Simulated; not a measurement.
# Unfolded bands of Li₂Ga with displaced atoms

Li₂Ga (space group Cmcm) with its atoms displaced at random by 0.16 Å (root mean square). Each dot is a state of the changed cell, its area the share of a small-cell state at that wave vector; grey lines are the bands of the unchanged cell, joined by number, so that crossings can look like narrow gaps. Computed with r²SCAN (a plane-wave cutoff of 500 eV and 4 × 4 × 4 k-points). Zero is the Fermi level.

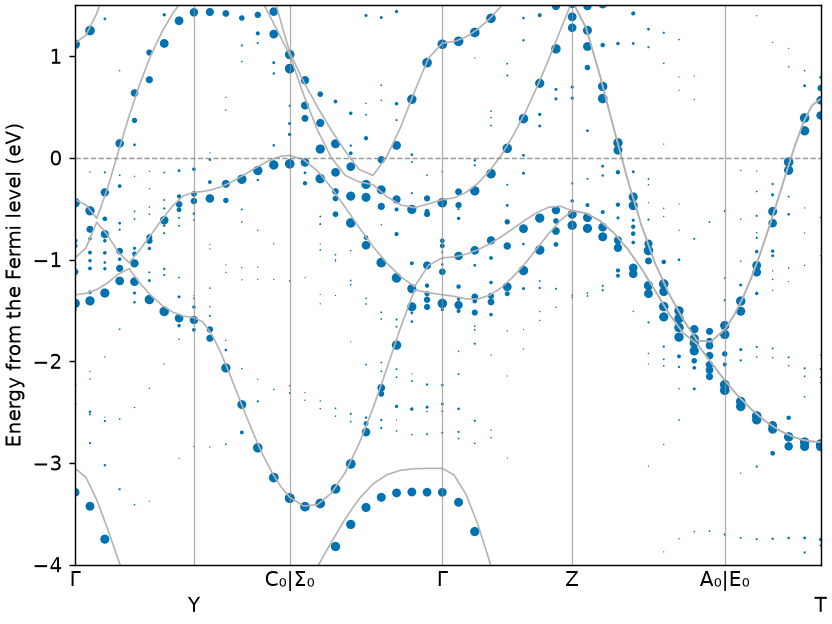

Below the Fermi level, down to −4.0 eV, 53 % of the weight still sits in levels that hold at least 0.8 of a state (levels at one energy counted together); 22 % is spread over levels that hold less than half. So the bands are blurred but not washed out by the displacements. A real crystal averages over many such arrangements, which smooths the split levels into broad bands. Spin–orbit coupling is left out.

Measured cost of the runs behind these results (r2SCAN, Li2Ga, cutoff 500 eV), all on 4 threads of AMD EPYC 9R14 (Zen 4), shared host:

| run | atoms | k-mesh | dense mesh | wall time |
| --- | --- | --- | --- | --- |
| SCF, states at listed k-points and DOS | 24 | 4×4×4 | – | 1.7 min |
| SCF, bands and DOS | 6 | 10×10×10 | 14×14×12 | 18 s |
